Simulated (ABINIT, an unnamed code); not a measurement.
# A GW chain in ABINIT: AgBr (F-43m), part 2 of 2

Aim: the G0W0 gap of AgBr (F-43m) on LDA, step by step.

ABINIT 10.8.3; LDA and many-body steps on it, plane waves. Known limits of the many-body steps: not at the basis limit; d shell near the gap, gap tends to lie low; no spin-orbit coupling; coarse k mesh.

So far. Step 2 (Ground state): The gap is direct, at Γ. Step 3 (Bands along the symmetry lines): The gap is 0.786 eV, as in the run before at this level.

## (4) Empty states on the mesh, 4×4×4 mesh, 58 bands

Level of this step: DFT, LDA, plane waves, norm-conserving pseudopotentials (ABINIT).

The sums over transitions need many empty states on a uniform mesh; this step solves for them.

The input, run.abi:

```
acell 3*1.0 Angstrom
rprim 
  -0.000000000000 3.119896340000 3.119896340000
  3.119896340000 -0.000000000000 3.119896340000
  3.119896340000 3.119896340000 -0.000000000000
ntypat 2
znucl 47 35
natom 2
typat 1 2
xred 
  0.000000000000 0.000000000000 0.000000000000
  0.750000000000 0.750000000000 0.750000000000
pp_dirpath "pseudos"
pseudos "Ag.upf, Br.upf"
ecut 39
ngkpt 4 4 4
nshiftk 1
shiftk 0 0 0
kptopt 1
chksymbreak 0
iscf -2
irdden 1
istwfk *1
nband 58
nbdbuf 4
tolwfr 1e-09
nstep 60
prtvol 0
indata_prefix "in"
outdata_prefix "out"
tmpdata_prefix "tmp"
```

Started as:

```sh
> OMP_NUM_THREADS=1 mpirun -n 4 abinit run.abi > log
```

Numbers of over 12 decimals in the logs are rounded to 6 here.

What it wrote:

```text
.Version 10.8.3 of ABINIT. v10.8.2 released Aug 2026.

 Symmetries : space group F-4 3 m (#216); Bravais cF (face-center cubic)
[... echo of the input left out ...]
== DATASET  1 ==================================================================
-   mpi_nproc: 4, omp_nthreads: 1 (-1 if OMP is not activated)

--- !DatasetInfo
iteration_state: {dtset: 1, }
dimensions: {natom: 2, nkpt: 8, mband: 58, nsppol: 1, nspinor: 1, nspden: 1, mpw: 4801, }
cutoff_energies: {ecut:  39.0, pawecutdg:  -1.0, }
electrons: {nelect:   2.60000000E+01, charge:   0.00000000E+00, occopt:   1.00000000E+00, tsmear:   1.00000000E-02, }

 Real(R)+Recip(G) space primitive vectors, cartesian coordinates (Bohr,Bohr^-1):
 R(1)=  0.0000000  5.8957496  5.8957496  G(1)= -0.0848069  0.0848069  0.0848069
 R(2)=  5.8957496  0.0000000  5.8957496  G(2)=  0.0848069 -0.0848069  0.0848069
 R(3)=  5.8957496  5.8957496  0.0000000  G(3)=  0.0848069  0.0848069 -0.0848069
 Unit cell volume ucvol=  4.0987091E+02 bohr^3
 Angles (23,13,12)=  6.00000000E+01  6.00000000E+01  6.00000000E+01 degrees

 getcut: wavevector=  0.0000  0.0000  0.0000  ngfft=  48  48  48
         ecut(hartree)=     39.000   => boxcut(ratio)=   2.04781

--- Pseudopotential description ------------------------------------------------
- Ag Generated using ONCVPSP code by D. R. Hamann
- 47.00000  19.00000  180309                  znucl, zion, pspdat
12 -1012 2 -1 1484                            pspcod,pspxc,lmax,lloc,mmax
     nproj     2     2     2
  pspatm : epsatm=   27.75151743
         --- l  ekb(1:nproj) -->
             0    9.563916   -0.377404
             1    3.385278   -0.142579
             2   -1.707172   -0.417657
 pspatm: atomic psp has been read  and splines computed

- Br Generated using ONCVPSP code by D. R. Hamann
- 35.00000   7.00000  180309                  znucl, zion, pspdat
12 -1012 2 -1 1084                            pspcod,pspxc,lmax,lloc,mmax
     nproj     2     2     2
  pspatm : epsatm=   10.24179696
         --- l  ekb(1:nproj) -->
[...]
pspatm: atomic psp has been read  and splines computed

--------------------------------------------------------------------------------

================================================================================
 prteigrs : about to open file out_EIG
 Non-SCF case, kpt    1 (  0.00000  0.00000  0.00000), residuals and eigenvalues=
  4.30E-10  2.34E-10  3.97E-10  2.70E-10  1.57E-10  1.49E-10  1.37E-10  4.30E-10
  1.69E-10  1.98E-10  1.34E-10  1.36E-10  2.22E-10  3.32E-10  9.97E-11  1.24E-10
  2.51E-10  3.19E-10  2.51E-10  5.80E-10  1.63E-10  5.91E-10  8.10E-10  3.96E-10
[...]
2.19E-09  2.48E-07
 -3.2203E+00 -1.8823E+00 -1.8823E+00 -1.8823E+00 -4.6262E-01 -6.7718E-02
 -6.7718E-02 -6.7718E-02 -1.1300E-02 -1.1300E-02  7.8779E-02  7.8779E-02
  7.8779E-02  1.0765E-01  3.3852E-01  3.3852E-01  3.3852E-01  4.7651E-01
[...]
1.3904E+00  1.3904E+00  1.3904E+00  1.4125E+00  1.4125E+00  1.4125E+00
  1.4646E+00  1.4646E+00  1.4646E+00  1.4759E+00  1.4759E+00  1.4759E+00
  1.5016E+00  1.5016E+00  1.5016E+00  1.5551E+00
 prteigrs : prtvol=0 or 1, do not print more k-points.

--- !ResultsGS
iteration_state: {dtset: 1, }
comment   : Summary of ground state results
lattice_vectors:
- [ -0.0000000,   5.8957496,   5.8957496, ]
- [  5.8957496,  -0.0000000,   5.8957496, ]
- [  5.8957496,   5.8957496,  -0.0000000, ]
lattice_lengths: [   8.33785,    8.33785,    8.33785, ]
lattice_angles: [ 60.000,  60.000,  60.000, ] # degrees, (23, 13, 12)
lattice_volume:   4.0987091E+02
convergence: {deltae:  0.000E+00, res2:  0.000E+00, residm:  9.989E-10, diffor:  0.000E+00, }
etotal    :  -1.70781803E+02
entropy   :   0.00000000E+00
fermie    :   7.87790950E-02
cartesian_stress_tensor: null
pressure_GPa: null
xred      :
- [  0.0000E+00,   0.0000E+00,   0.0000E+00, Ag]
- [  7.5000E-01,   7.5000E-01,   7.5000E-01, Br]
cartesian_forces: null
force_length_stats: {min: null, max: null, mean: null, }

 Integrated electronic density in atomic spheres:
 ------------------------------------------------
 Atom  Sphere_radius  Integrated_density
[...]
================================================================================

 ----iterations are completed or convergence reached----

 Mean square residual over all n,k,spin=   44.569E-11; max=  99.894E-11
 reduced coordinates (array xred) for    2 atoms
       0.000000000000      0.000000000000      0.000000000000
       0.750000000000      0.750000000000      0.750000000000

 cartesian coordinates (angstrom) at end:
    1      0.000000     0.000000     0.000000
    2      4.679845     4.679845     4.679845
 length scales=  1.889726125908  1.889726125908  1.889726125908 bohr
              =  1.000000000000  1.000000000000  1.000000000000 angstroms
 prteigrs : about to open file out_EIG
 Eigenvalues (hartree) for nkpt=   8  k points:
 kpt#   1, nband= 58, wtk=  0.01563, kpt=  0.0000  0.0000  0.0000 (reduced coord)
[...]
1.31573    1.31573    1.39044    1.39044    1.39044    1.41251    1.41251    1.41251
   1.46459    1.46459    1.46459    1.47590    1.47590    1.47590    1.50162    1.50162
   1.50162    1.55508
 prteigrs : prtvol=0 or 1, do not print more k-points.

== END DATASET(S) ==============================================================
================================================================================

 -outvars: echo values of variables after computation  --------
            nband          58
             nkpt           8
          spgroup         216
 [... the other variables as echoed above ...]

 Calculation completed.
```

Hardware: 4 MPI ranks of Arm Neoverse N1, shared host.

Numbers from this step:

* gap: 0.7856 eV
* k of the valence top: 0, 0, 0
* k of the conduction bottom: 0, 0, 0
* least direct gap: 0.7856 eV
* k points computed: 8
* lowest point of the top converged band, above the valence top: 38.02 eV

On this mesh the gap is 0.786 eV.

## (5) Screening, 4×4×4 mesh, 54 bands, screening to 98 eV

The RPA dielectric matrix is built and inverted for each q.

This step: RPA screening on LDA, plane waves, norm-conserving pseudopotentials.

run.abi, as its differences from that of step 4:

```diff
@@ -20,10 +20,11 @@
 chksymbreak 0
-iscf -2
-irdden 1
 istwfk *1
-nband 58
-nbdbuf 4
-tolwfr 1e-09
-nstep 60
-prtvol 0
+occopt 1
+irdwfk 1
+optdriver 3
+nband 54
+ecuteps 3.6
+inclvkb 2
+awtr 1
+symchi 1
 indata_prefix "in"
```

What it wrote:

```text
.Version 10.8.3 of ABINIT. v10.8.2 released Aug 2026.

 Symmetries : space group F-4 3 m (#216); Bravais cF (face-center cubic)
[... echo of the input left out ...]
== DATASET  1 ==================================================================
-   mpi_nproc: 4, omp_nthreads: 1 (-1 if OMP is not activated)

--- !DatasetInfo
iteration_state: {dtset: 1, }
dimensions: {natom: 2, nkpt: 8, mband: 54, nsppol: 1, nspinor: 1, nspden: 1, mpw: 4801, }
cutoff_energies: {ecut:  39.0, pawecutdg:  -1.0, }
electrons: {nelect:   2.60000000E+01, charge:   0.00000000E+00, occopt:   1.00000000E+00, tsmear:   1.00000000E-02, }

 SCREENING: Calculation of the susceptibility and dielectric matrices

 Based on a program developped by R.W. Godby, V. Olevano, G. Onida, and L. Reining.
 Incorporated in ABINIT by V. Olevano, G.-M. Rignanese, and M. Torrent.
.Using double precision arithmetic ; gwpc =  8

[... cell and pseudopotentials left out ...]
--------------------------------------------------------------------------------

 ==== K-mesh for the wavefunctions ====
 Number of points in the irreducible wedge :     8
[... list of points left out ...]
 Together with 24 symmetry operations and time-reversal symmetry
 yields    64 points in the full Brillouin Zone.

 ==== Q-mesh for the screening function ====
 Number of points in the irreducible wedge :     8
[... list of points left out ...]
 Together with 24 symmetry operations and time-reversal symmetry
 yields    64 points in the full Brillouin Zone.

 setmesh: FFT mesh size selected  =    32x   32x   32
          total number of points  =        32768

 vcoul_init : cutoff-mode = AUXILIARY_FUNCTION
 q-points for optical limit:   1
     1)      0.000010    0.000020    0.000030

- screening: taking advantage of time-reversal symmetry
- Maximum band index for partially occupied states nbvw = 13
- Remaining bands to be divided among processors   nbcw = 41
- Number of bands treated by each node ~10

 Number of electrons calculated from density =   26.0000; Expected =   26.0000
 average of density, n =  0.063435
 r_s =    1.5555
 omega_plasma =   24.2951 [eV]

 calculating chi0 at frequencies [eV] :
  1    0.000000E+00    0.000000E+00
  2    0.000000E+00    2.429510E+01

--------------------------------------------------------------------------------
  q-point number  1        q = ( 0.000000, 0.000000, 0.000000) [r.l.u.]
--------------------------------------------------------------------------------
[... chi0 elements left out ...]
 For q-point:  0.000010 0.000020 0.000030
  dielectric constant =  10.7964
  dielectric constant without local fields =  11.2972

  Average fulfillment of the sum rule on Im[epsilon] for q-point    1 :     40.96  [%]
[... wings left out ...]
  q-point number  2        q = ( 0.250000, 0.000000, 0.000000) [r.l.u.]
--------------------------------------------------------------------------------
[... chi0 elements left out ...]
  Average fulfillment of the sum rule on Im[epsilon] for q-point    2 :     56.96  [%]

 [... 6 further q-points ...]
```

Numbers from this step:

- ε∞ with local fields, on this mesh, along the program's q direction: 10.80
- the same without local fields: 11.30
- plasma frequency: 24.30 eV
- plane waves in the screening matrix: 137

Local fields lower ε∞ by 4 %.

## (6) Self-energy, 4×4×4 mesh, 54 bands, screening to 98 eV

The self-energy is evaluated for the states that the input lists, and the levels follow from it, in one-shot runs by the linearised quasiparticle equation.

This step: G0W0 on LDA, plane waves, norm-conserving pseudopotentials.

run.abi, as its differences from that of step 5:

```diff
@@ -23,8 +23,15 @@
 irdwfk 1
-optdriver 3
+optdriver 4
 nband 54
+gwcalctyp 0
+ecutsigx 39
+symsigma 1
+nkptgw 1
+kptgw 
+  0.0000000000 0.0000000000 0.0000000000
+bdgw 
+  11 17
 ecuteps 3.6
-inclvkb 2
-awtr 1
-symchi 1
+irdscr 1
+ppmodel 1
 indata_prefix "in"
```

What it wrote:

```text
.Version 10.8.3 of ABINIT. v10.8.2 released Aug 2026.

 Symmetries : space group F-4 3 m (#216); Bravais cF (face-center cubic)
[... echo of the input left out ...]
== DATASET  1 ==================================================================
-   mpi_nproc: 4, omp_nthreads: 1 (-1 if OMP is not activated)

--- !DatasetInfo
iteration_state: {dtset: 1, }
dimensions: {natom: 2, nkpt: 8, mband: 54, nsppol: 1, nspinor: 1, nspden: 1, mpw: 4801, }
cutoff_energies: {ecut:  39.0, pawecutdg:  -1.0, }
electrons: {nelect:   2.60000000E+01, charge:   0.00000000E+00, occopt:   1.00000000E+00, tsmear:   1.00000000E-02, }

 SIGMA: Calculation of the GW corrections

 Based on a program developped by R.W. Godby, V. Olevano, G. Onida, and L. Reining.
 Incorporated in ABINIT by V. Olevano, G.-M. Rignanese, and M. Torrent.
.Using double precision arithmetic ; gwpc =  8

[... cell and pseudopotentials left out ...]
--------------------------------------------------------------------------------

 ==== K-mesh for the wavefunctions ====
 Number of points in the irreducible wedge :     8
[... list of points left out ...]
 Together with 24 symmetry operations and time-reversal symmetry
 yields    64 points in the full Brillouin Zone.

 ==== Q-mesh for screening function ====
 Number of points in the irreducible wedge :     8
[... list of points left out ...]
 Together with 24 symmetry operations and time-reversal symmetry
 yields    64 points in the full Brillouin Zone.

 vcoul_init : cutoff-mode = AUXILIARY_FUNCTION
 q-points for optical limit:   1
     1)      0.000010    0.000020    0.000030
 setmesh: FFT mesh size selected  =    48x   48x   48
          total number of points  =       110592

 Number of electrons calculated from density =   26.0000; Expected =   26.0000
 average of density, n =  0.063435
 r_s =    1.5555
 omega_plasma =   24.2951 [eV]

 === KS Band Gaps ===
  >>>> For spin  1
   Minimum direct gap =   0.7856 [eV], located at k-point      :   0.0000  0.0000  0.0000
   Fundamental gap    =   0.7856 [eV], Top of valence bands at :   0.0000  0.0000  0.0000
                                       Bottom of conduction at :   0.0000  0.0000  0.0000
 SIGMA fundamental parameters:
 PLASMON POLE MODEL  1
 number of plane-waves for SigmaX                 4693
 number of plane-waves for SigmaC and W            137
 number of plane-waves for wavefunctions          4693
 number of bands                                    54
 number of independent spin polarizations            1
 number of spinorial components                      1
 number of k-points in IBZ                           8
 number of q-points in IBZ                           8
 number of symmetry operations                      24
 number of k-points in BZ                           64
 number of q-points in BZ                           64
 number of frequencies for dSigma/dE                 9
 frequency step for dSigma/dE [eV]                0.25
 number of omega for Sigma on real axis              0
 max omega for Sigma on real axis  [eV]           0.00
 zcut for avoiding poles [eV]                     0.10

 EPSILON^-1 parameters (SCR file):
 dimension of the eps^-1 matrix on file            137
 dimension of the eps^-1 matrix used               137
 number of plane-waves for wavefunctions          4693
 number of bands                                    54
 number of q-points in IBZ                           8
 number of frequencies                               2
 number of real frequencies                          1
 number of imag frequencies                          1

 matrix elements of self-energy operator (all in [eV])

 Perturbative Calculation

--- !SelfEnergy_ee
iteration_state: {dtset: 1, }
kpoint     : [   0.000,    0.000,    0.000, ]
spin       : 1
KS_gap     :    0.786
QP_gap     :    2.067
Delta_QP_KS:    1.282
data: !SigmaeeData |
     Band     E0 <VxcDFT>   SigX SigC(E0)      Z dSigC/dE  Sig(E)    E-E0       E
       11   2.144 -19.375 -23.809   3.843   0.782  -0.279 -19.837  -0.461   1.682
       12   2.144 -19.375 -23.809   3.843   0.782  -0.279 -19.837  -0.461   1.682
       13   2.144 -19.375 -23.809   3.843   0.782  -0.279 -19.837  -0.461   1.682
       14   2.929  -9.668  -5.372  -3.295   0.820  -0.220  -8.848   0.821   3.750
       15   9.212 -10.004  -4.965  -3.797   0.816  -0.226  -8.990   1.013  10.225
       16   9.212 -10.004  -4.965  -3.797   0.816  -0.226  -8.990   1.013  10.225
       17   9.212 -10.004  -4.965  -3.797   0.816  -0.226  -8.990   1.013  10.225

== END DATASET(S) ==============================================================
================================================================================

 -outvars: echo values of variables after computation  --------
           etotal      0.0000000000E+00
            nband          54
             nkpt           8
          spgroup         216
 [... the other variables as echoed above ...]

 Calculation completed.
```

This step gave:

```yaml
g0w0_gap_on_the_points_computed: 2.068 eV
starting_gap_on_the_mesh: 0.7856 eV
k_of_the_valence_top: 0, 0, 0
k_of_the_conduction_bottom: 0, 0, 0
z_at_the_valence_top: 0.782
z_at_the_conduction_bottom: 0.82
least_direct_g0w0_gap_on_the_computed_points: 2.068 eV
```

The gap on the mesh goes from 0.79 eV to 2.07 eV, a correction of +1.28 eV.

Limits: finite bands, cutoff and mesh; d shell near the gap, gap tends to lie low; no spin-orbit coupling; coarse k mesh. v1 is the top filled band, c1 the lowest empty one. The levels before and after the correction (eV, zero at the valence-band top of each column):

```csv
,conduction bottom,valence top
Kohn-Sham,0.79,0.00
G0W0,2.07,0.00
```

```csv
,level,energy (eV)
Kohn-Sham,Γ v3-v1,0.000
Kohn-Sham,Γ c1,0.786
Kohn-Sham,Γ c2-c4,7.068
G0W0,Γ v3-v1,0.000
G0W0,Γ c1,2.068
G0W0,Γ c2-c4,8.543
```

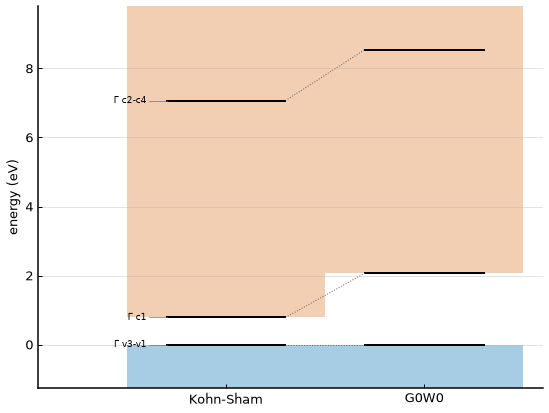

Levels before and after the correction. Shaded: valence and conduction bands.

## (8) Outcome

| Item | Value |
| --- | --- |
| LDA gap | 0.79 eV, direct |
| G0W0 gap on the mesh | 2.07 eV |
| GW settings | 4×4×4 mesh, 54 bands, screening to 98 eV, Godby-Needs plasmon pole |
| known limits | not at the basis limit; d shell near the gap, gap tends to lie low; no spin-orbit coupling; coarse k mesh |

**Reading.** G0W0 moves the gap on the mesh from 0.79 eV to 2.07 eV (+1.28 eV), with Z of 0.78 and 0.82 at the edges. Local fields lower the RPA ε∞ on this mesh from 11.30 to 10.80. Only 1 of the mesh's irreducible points was corrected, so a valley elsewhere could overtake. Bands and cutoff are finite, so the gap is not at the basis limit. The miss can reach some tenths of an eV and take either sign; the mesh is an error of its own. In the G0W0 run levels were corrected at 1 k point alone, so a gap called «on the mesh» is the least over those, and an edge elsewhere would be missed. The 4×4×4 mesh is coarse for this cell, which bears on the long-range parts of exchange and screening. A d shell, filled or nearly so, lies near the gap. One-shot GW converges very slowly in bands there, not always from below, and on a semilocal start the gap tends to come out low; starts rich in exact exchange can overshoot instead. The many-body steps are scalar-relativistic: spin-orbit coupling is not in them.

[Paths, hosts, dates, memory and timing lines, banners, echoed tables and standing remarks are left out of the program output.]

[Logs are printed without paths, hosts, clocks, repeated set-up lines and the standing remarks that a program may print on its own settings, such as how far it seeks lower states.]

[Runs of the session that timed out or met a known fault of the program may be left out.]

[Hosts, paths, dates, database ids (printed as entryN), source tags and the programs' standing remarks are cut or masked in the printed files.]

[G0W0 gaps are taken among the corrected bands and points alone; a level outside them can change the order at an edge.]

[Where the unnamed code stands beside ABINIT at settings called matched, ABINIT's density can come from a denser mesh and the files from another edition; pairs whose starting gaps differed by over 0.03 eV were left out, so agreement reads better than it is.]
